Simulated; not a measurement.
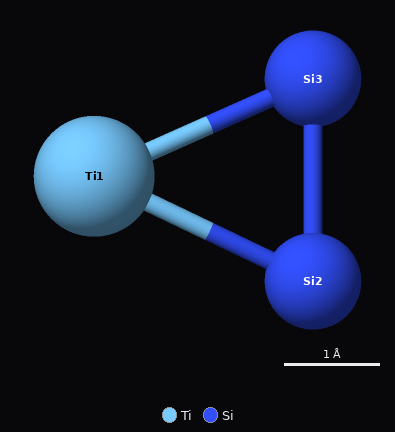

Fig. 1: The structure as given in the input (ball-and-stick view, seen on its broad side; atoms are numbered from 1 in the order of the input). Sticks mark near contacts. Bond lengths as drawn: Si–Si 2.15 Å and Si–Ti 2.56 Å.

## Run report: TiSi2, single-point calculation

System: TiSi2, multiplicity 5.
Method: UKS BHLYP-D4/def2-TZVP.

The geometry comes from this level: PBE0-D4/def2-TZVP.

## Output
```
Functional definition: BHLYP
  name "BHLYP"
  cite "Becke, J. Chem. Phys. 98, 1372 (1993) doi:10.1063/1.464304"
  cite "Becke, Phys. Rev. A 38, 3098 (1988) doi:10.1103/PhysRevA.38.3098"
  cite "Lee, Yang & Parr, Phys. Rev. B 37, 785 (1988) doi:10.1103/PhysRevB.37.785"
  parameter a = 0.5
  exchange = (1 - a)*b88_x + a*exact_x
  correlation = lyp_c
these checks for a lower state are left out or cut short: starts
1076 factors; their error is unknown
mean field evaluation 1: about -38864.7049 eV, gradient 6.1e0 eV
mean field evaluation 2: about -38864.8250 eV, gradient 2.6e-1 eV
mean field evaluation 4: about -38865.2400 eV, gradient 2.5e-1 eV
mean field evaluation 8: about -38865.2403 eV, gradient 2.2e-5 eV
mean field -38865.24027952 eV, -1428.2712364665 hartree, gradient 5.7e-6 eV, S^2 6.025123; 0 other end points of the search recorded, 0 dependent functions left out
reference -38865.24041320 eV, -1428.2712413791 hartree; 27, 23 occupied and 92, 96 virtual orbitals, 1076 factors
Total energy: -38865.47722121 eV, -1428.2799439129 hartree
Checks for a lower state left out: starts
```

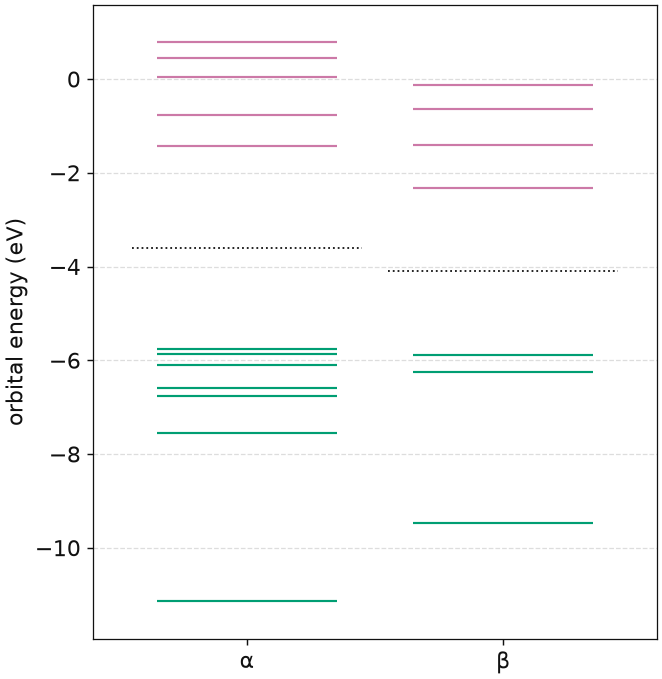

Fig. 2: Orbital energies near the frontier for α and β spins; the dotted line parts filled from empty levels, and levels within 0.02 eV of each other stand side by side. α: highest filled −5.75 eV, lowest empty −1.43 eV, 4.32 eV apart; β: highest filled −5.88 eV, lowest empty −2.31 eV, 3.57 eV apart.

This output came from the following input.

## The input
```yaml
crystal:
  periodic: [false, false, false]
  atoms:
    - {symbol: Ti, position_ang: [-0.626247, -1.395678, 0.247748]}
    - {symbol: Si, position_ang: [-0.452999, 1.148666, 0.479260]}
    - {symbol: Si, position_ang: [1.079247, 0.247012, -0.727009]}
basis:
  gaussian: {orbitals: def2-TZVP, initial_orbitals: start.molden}
magnetization: {spin_polarized: true, initial_magnetization: 4}
hamiltonian: {xc: {name: BHLYP}, dispersion: d4}
scf: {omitted_lower_state_checks: [starts]}
output: {orbitals: {seedname: orbitals}}
```

Launched with:
```bash
dft run in.yaml --threads 4 --pin off --events-out ev --progress --plain --max-ram 3916MiB
```

## Summary

| quantity | value |
| --- | --- |
| outcome | converged |
| total energy | −38865.4772 eV |
| mean-field energy | −38865.2404 eV |
| dispersion energy | −0.2368 eV |
| ⟨S²⟩ | 6.025 |
| SCF solution under orbital rotations | stable |
| HOMO (either spin) | −5.75 eV |
| LUMO (either spin) | −2.31 eV |
| hardware | 4 threads of Intel Xeon, 15 GiB of memory available, shared host |
| wall time | 4 s (CPU time 15 s) |
| peak memory | 0.5 GiB |
